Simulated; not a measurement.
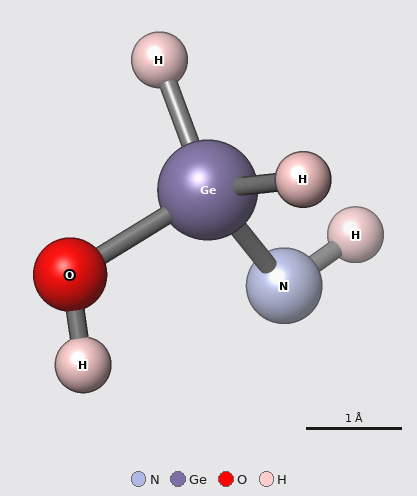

The structure as given in the input (ball-and-stick view, seen at a tilt). Sticks mark near contacts.

## Single-point calculation, with input and output: GeNH₄O (charge +1)

GeNH₄O, charge +1, multiplicity 5, computed with UKS BHLYP/def2-SVP.

Some settings of this run were made unusual or wrong on purpose. The geometry comes from this level: PBE0-D4/def2-TZVP.

Input
```yaml
crystal:
  periodic: [false, false, false]
  atoms:
    - {symbol: N, position_ang: [-1.180001, -0.629604, -0.704335]}
    - {symbol: Ge, position_ang: [0.091826, 0.357854, 0.227285]}
    - {symbol: O, position_ang: [1.488064, -0.708494, 0.454167]}
    - {symbol: H, position_ang: [-2.073683, -0.127326, -0.724697]}
    - {symbol: H, position_ang: [0.468549, 1.575305, -0.644215]}
    - {symbol: H, position_ang: [-0.348330, 0.758218, 1.642881]}
    - {symbol: H, position_ang: [1.614777, -1.293953, -0.296687]}
basis:
  gaussian: {orbitals: def2-SVP}
total_charge: 1
magnetization: {spin_polarized: true, initial_magnetization: 4}
hamiltonian: {xc: {name: BHLYP}}
accuracy: high
```

Launch command:
```bash
dft run in.yaml --threads 4 --pin off --events-out ev --progress --plain --max-ram 10444MiB
```

Output
```
Functional definition: BHLYP
  name "BHLYP"
  cite "Becke, J. Chem. Phys. 98, 1372 (1993) doi:10.1063/1.464304"
  cite "Becke, Phys. Rev. A 38, 3098 (1988) doi:10.1103/PhysRevA.38.3098"
  cite "Lee, Yang & Parr, Phys. Rev. B 37, 785 (1988) doi:10.1103/PhysRevB.37.785"
  parameter a = 0.5
  exchange = (1 - a)*b88_x + a*exact_x
  correlation = lyp_c
1737 factors; integrals over basis functions are off by at most 4.2e-9 eV
mean field evaluation 1: about -60075.1545 eV, gradient 5.4e1 eV
mean field evaluation 2: about -59988.4517 eV, gradient 1.3e2 eV
mean field evaluation 4: about -60088.0566 eV, gradient 1.2e1 eV
mean field evaluation 8: about -60089.3701 eV, gradient 7.6e-1 eV
mean field evaluation 16: about -60089.4559 eV, gradient 5.5e-2 eV
mean field evaluation 32: about -60089.4565 eV, gradient 3.2e-4 eV
mean field -60089.45652631 eV, -2208.2467972454 hartree, gradient 8.7e-8 eV, S^2 6.017194; 4 other end points of the search recorded, 0 dependent functions left out
reference -60089.45655248 eV, -2208.2467982071 hartree; 27, 23 occupied and 53, 57 virtual orbitals, 1737 factors
Total energy: -60089.45655248 eV, -2208.2467982071 hartree
```

What the run reported

| quantity | value |
| --- | --- |
| outcome | converged |
| total energy | −60089.4566 eV |
| ⟨S²⟩ | 6.017 |
| SCF solution under orbital rotations | stable |
| hardware | 4 threads of Arm Neoverse V1, 23 GiB of memory available, shared host |
| wall time | 5 s (CPU time 19 s) |
| peak memory | 0.37 GiB |

Diagnosis

This input holds a deliberate fault: spin. The program still converged, but the numbers can't be taken as results for the intended system.
